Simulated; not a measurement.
**Single-point calculation of Hf₃Te₂**

The run: single-point calculation of Hf₃Te₂ (I4/mmm, 5 atoms in the cell). Method and program: DFT, r2SCAN, plane waves, PAW, no spin polarisation.

The structure derives from a Materials Project entry. Figures and captions count atoms from 1; the log counts them from 0 in places.

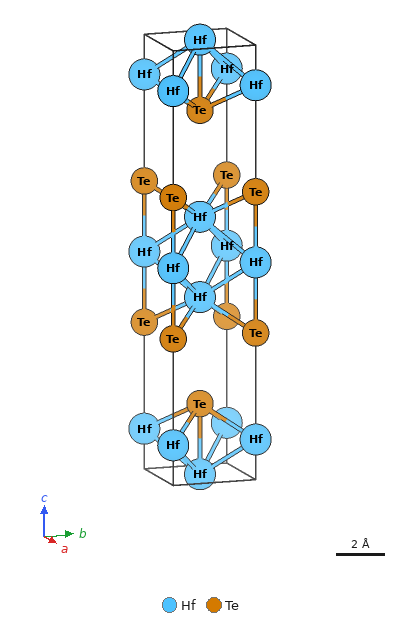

Fig. 1: The input geometry (ball-and-stick view of the cell 2 times as large as that of the calculation, set on its symmetry axes, seen slightly off an axis). Near neighbours in the crystal (not all of them lie inside the picture): Hf has 4 Hf at 3.13 Å and 4 Te at 2.92 Å; Hf has 8 Hf at 3.13 Å and 2 Te at 3.04 Å; Te has 5 Hf at 2.92 to 3.04 Å.

Input:
```yaml
crystal:
  lattice:
    - [-1.8418262693, 1.8418262693, 9.3584368533]
    - [1.8418262693, -1.8418262693, 9.3584368533]
    - [1.8418262693, 1.8418262693, -9.3584368533]
  atoms:
    - { symbol: Hf, position: [0.9075946, 0.9075946, 0.0] }
    - { symbol: Hf, position: [0.0924054, 0.0924054, 0.0] }
    - { symbol: Hf, position: [0.5, 0.5, 0.0] }
    - { symbol: Te, position: [0.33751677, 0.33751677, 0.0] }
    - { symbol: Te, position: [0.66248323, 0.66248323, 0.0] }
basis:
  ecutwfc: 500
  ecutrho_ratio: 4
kpoints:
  mp_grid: { grid: [12, 12, 12] }
hamiltonian:
  xc: r2scan
scf:
  occupations: { method: gaussian, width: 0.05 }
  mixing: { algorithm: msr1, beta: 0.1 }
output:
  forces: true
  stress: true
```

Machine: 8 threads of Intel Xeon @ 2.50GHz (Skylake/Cascade Lake), 189 GiB of memory available, shared host.

Launch command:
```bash
dft run input.yaml --threads 8 --pin off --max-ram 15360MiB --backend cpu --events-out ev --progress --plain --runs-dir out
```

Output:
```
basis.fft_grid_basis auto: the FFT boxes are laid along the combinations [[1, 0, 1], [0, 1, 1], [0, 0, 1]] of the cell's own vectors, 3.684, 3.684 and 9.714 Å long. The dense box has 27×27×72 points. Along the cell's own vectors, as sized, it would have 72×72×72, 7.11 times as many. Of the 16 symmetry operations that the crystal satisfies within crystal.symmetry.tolerance (time reversal apart; of a slab, those that keep its plane) the dense box along the cell's own vectors carries 16, and the one as laid loses 12 of those. basis.fft_grid_basis: typed keeps the cell's own vectors: state it where this run's energies or levels are differenced outside the engine with another run's, or held beside a run that keeps those vectors.
Engine: dft, x86_64-unknown-linux-gnu
Pseudopotentials: kind: paw
Pseudopotential: Hf, paw, valence charge 26, recommended cutoff 500 eV (meta_gga), Hf.paw
Pseudopotential: Te, paw, valence charge 16, recommended cutoff 500 eV (meta_gga), Te.paw
Functional definition: r2SCAN
  parameter k0 = 0.174
  parameter k1 = 0.065
  parameter a1 = 4.9479
  exchange = r2scan_x(k0 = k0, k1 = k1, a1 = a1)
  correlation = r2scan_c
Crystal: 5 atoms, lattice volume = 126.987 Å³
Basis set: ecut = 500 eV, 3207 PW (Γ), FFT grids on a1+a3, a2+a3, a3, exchange–correlation on 108×108×288 points (64 copies of the dense FFT grid, shifted against one another)
Bands: 63, of which v1, the nominal top of the filled ones, is band 55 counted from 1 (54 counted from 0)
Symmetry: 16 space group operations
Space group: I4/mmm (ITA 139), of the structure as read, at distance tolerance 5.0e-5 Å
k-points: 163 of 1728
Non-local potential: Hf, projectors of the file, l = 0: 3, l = 1: 2, l = 2: 2, l = 3: 3
Non-local potential: Te, projectors of the file, l = 0: 2, l = 1: 2, l = 2: 2, l = 3: 2
PAW form: soft (Blöchl's): semilocal exchange-correlation on the pseudo side does not see the compensation charge
PAW frozen core: Hf, regenerated for the run's functional (the file was generated under x = pbe(κ = 0.804, μ = 0.2195149727645171), c = pbe(β = 0.06672455060314922))
PAW frozen core: Te, regenerated for the run's functional (the file was generated under x = pbe(κ = 0.804, μ = 0.2195149727645171), c = pbe(β = 0.06672455060314922))
PAW one-centre angular grid: Hf, 974 points (default); XC on 160 Gauss nodes
PAW one-centre angular grid: Te, 590 points (default); XC on 160 Gauss nodes
Initial density: superposition of atomic densities (neutral atoms: chi_scale 0, normalization atom), corrected by the library's trained network
Initial wavefunctions: pseudopotential atomic-orbital guess
Functional: x = r2scan, c = r2scan; τ floored in thin density (d = 2e-4 eV/Å³)
SCF iter   1: F=—  HF=-61192.280917 eV  |F-HF|=—  |Δ(HF+E_count)|=         —  Δρ=7.58e-3  dr2=2.39e-1  dr2_τ=7.34e-2  ethr=1.77e-3  ⟨swp⟩=5.9  Hψ=34488  notcnv=0  defer=19
preconditioner: auto → LDOS  [metal: Δε(μ)=0.013 eV  Ē_g=12.047 eV  σ=0.050 eV  W_gap=0.14  n_scr=42 (ndim 8)  ℏωp=26.8 eV  f_vac=0.072  D(μ)=1.87/eV (n_scr^D=4)  β=0.1 kept]
SCF iter   2: F=—  HF=-61192.343059 eV  |F-HF|=—  |Δ(HF+E_count)|=   6.21e-2  Δρ=6.63e-3  dr2=1.36e-1  dr2_τ=2.16e-3  ethr=2.17e-4  ⟨swp⟩=2.0  Hψ=13890  notcnv=0  defer=400
SCF iter   3: F=—  HF=-61192.319935 eV  |F-HF|=—  |Δ(HF+E_count)|=   2.31e-2  Δρ=3.05e-3  dr2=1.92e-2  dr2_τ=1.64e-3  ethr=1.24e-4  ⟨swp⟩=2.0  Hψ=16041  notcnv=0  defer=400
SCF iter   4: F=—  HF=-61192.321630 eV  |F-HF|=—  |Δ(HF+E_count)|=   1.69e-3  Δρ=1.65e-3  dr2=3.27e-3  dr2_τ=8.90e-5  ethr=1.75e-5  ⟨swp⟩=2.0  Hψ=10803  notcnv=0  defer=400
SCF iter   5: F=—  HF=-61192.322593 eV  |F-HF|=—  |Δ(HF+E_count)|=   9.63e-4  Δρ=5.31e-4  dr2=7.16e-4  dr2_τ=1.64e-5  ethr=2.97e-6  ⟨swp⟩=2.0  Hψ=16710  notcnv=0  defer=400
SCF iter   6: F=—  HF=-61192.322723 eV  |F-HF|=—  |Δ(HF+E_count)|=   1.30e-4  Δρ=2.09e-4  dr2=1.41e-4  dr2_τ=6.15e-6  ethr=6.51e-7  ⟨swp⟩=2.0  Hψ=11104  notcnv=0  defer=400
SCF iter   7: F=—  HF=-61192.322735 eV  |F-HF|=—  |Δ(HF+E_count)|=   1.22e-5  Δρ=9.75e-5  dr2=2.51e-5  dr2_τ=5.56e-7  ethr=1.28e-7  ⟨swp⟩=2.0  Hψ=12725  notcnv=0  defer=400
SCF iter   8: F=—  HF=-61192.322734 eV  |F-HF|=—  |Δ(HF+E_count)|=   1.42e-6  Δρ=5.36e-5  dr2=8.28e-6  dr2_τ=9.33e-8  ethr=2.28e-8  ⟨swp⟩=3.0  Hψ=17185  notcnv=0  defer=400
SCF iter   9: F=—  HF=-61192.322735 eV  |F-HF|=—  |Δ(HF+E_count)|=   1.46e-6  Δρ=1.38e-5  dr2=4.95e-7  dr2_τ=1.06e-8  ethr=7.52e-9  ⟨swp⟩=2.0  Hψ=11519  notcnv=0  defer=400
SCF iter  10: F=-61192.322736 eV  HF=-61192.322736 eV  |F-HF|=3.56e-9  |Δ(HF+E_count)|=   1.34e-7  Δρ=3.96e-6  dr2=2.29e-8  dr2_τ=1.14e-9  ethr=9.09e-11  ⟨swp⟩=5.0  Hψ=39177  notcnv=0
SCF 1 converged in 10 iterations: F = -61192.322736 eV  dr2 = 2.29e-8
  greatest PAW one-centre occupation: 0.998 electrons in one spin orbital (limit 2), on the Hf atom at site 2 (counted from 0), in its partial waves of l = 3
```

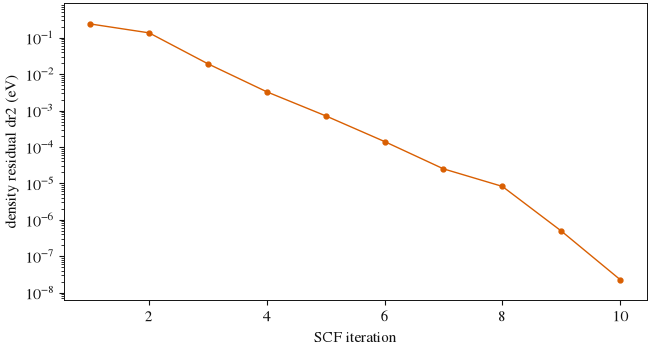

Fig. 2: Convergence of the self-consistent field: density residual dr2 against the SCF iteration. The residual falls at every step.

```
SCF converged after 10 iterations
Free energy (F): -61192.322736 eV
Harris-Foulkes:  -61192.322736 eV  (|F-HF|=3.56e-9)
Internal energy: -61192.320707 eV  (E = F + TS)
E sigma→0 (E₀):  -61192.321721 eV
Entropy (-TS):   -0.002029 eV (-0.406 meV/atom)
Fermi energy:    15.438082 eV
--- Per-component energies (eV) ---
  E_band       = -635.308627
  E_kinetic    = 1633.650115
  E_local      = -23951.681896  (includes V_loc(G=0)·N_el)
  E_nonlocal   = -4367.387713
  E_hartree    = 11806.070746
  E_xc         = -1081.033240
  E_vxc        = -1103.741081  (∫ρ·V_xc dr)
  E_paw        = -30227.545841  (= ΣΔE_a)
  E_vpaw       = 3484.972102  (= ΣTr[D̂ρ^β])
  E_aug_tail   = -0.000075  (compensation charges beyond the density's cutoff)
  E_vtau       = 56.737589  (kinetic-family band-sum trace: ∫τ·v_τ [+ j·A + Jᵃ·Aᵃ] dr)
  E_ewald      = -15005.927078
  E_core_change = 1.534276  (= ΣΔE_core)
  E_smearing   = -0.002029  (= −TS)
  E_closure    = -0.000000  (closes the sum)
  Σ components = -61192.322736   (vs F -61192.322736, Δ=0.00e0)
--- Forces (eV/Å), atoms counted from 1 ---
  atom   1  Hf    -0.00000000     0.00000000     0.09503981
  atom   2  Hf     0.00000000     0.00000000    -0.09503981
  atom   3  Hf     0.00000000     0.00000000    -0.00000000
  atom   4  Te     0.00000000    -0.00000000    -0.02403586
  atom   5  Te     0.00000000    -0.00000000     0.02403586
  max |Σ_I F_I| component: 3.47e-18 eV/Å
--- Stress (GPa, compression-positive) ---
        0.685394      -0.000000      -0.000000
       -0.000000       0.685394       0.000000
        0.000000      -0.000000      -0.011296
  P = ⅓ Tr σ = 0.4532 GPa (4.532 kbar)
```

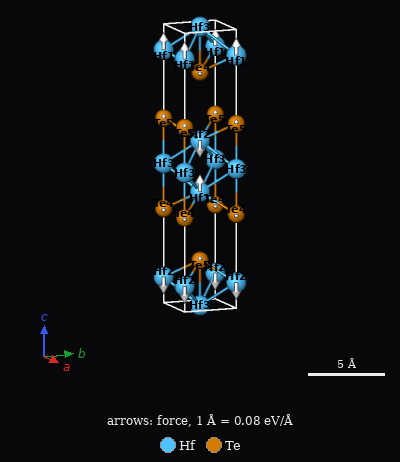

Fig. 3: Forces on the atoms as white arrows (ball-and-stick view of the cell 2 times as large as that of the calculation, set on its symmetry axes, seen slightly off an axis; atoms are numbered from 1 in the order of the input). The largest act on Hf1, Hf2 (0.10 eV/Å). The geometry is not a stationary point of this energy.

Summary:

```csv
quantity,value
outcome,converged
space group (tolerance 0.01 Å),I4/mmm (139)
electrons treated,110
free energy,−61192.3227 eV
Fermi energy,15.438 eV
pressure,0.45 GPa
largest force (length of the vector),0.095 eV/Å
wall time,37 s (CPU time 4.3 min)
peak memory,1.7 GiB
```

Settings chosen away from the usual ones: scf.mixing.algorithm = "msr1", scf.mixing.beta = 0.1. Spin–orbit coupling is left out, which matters for Hf.
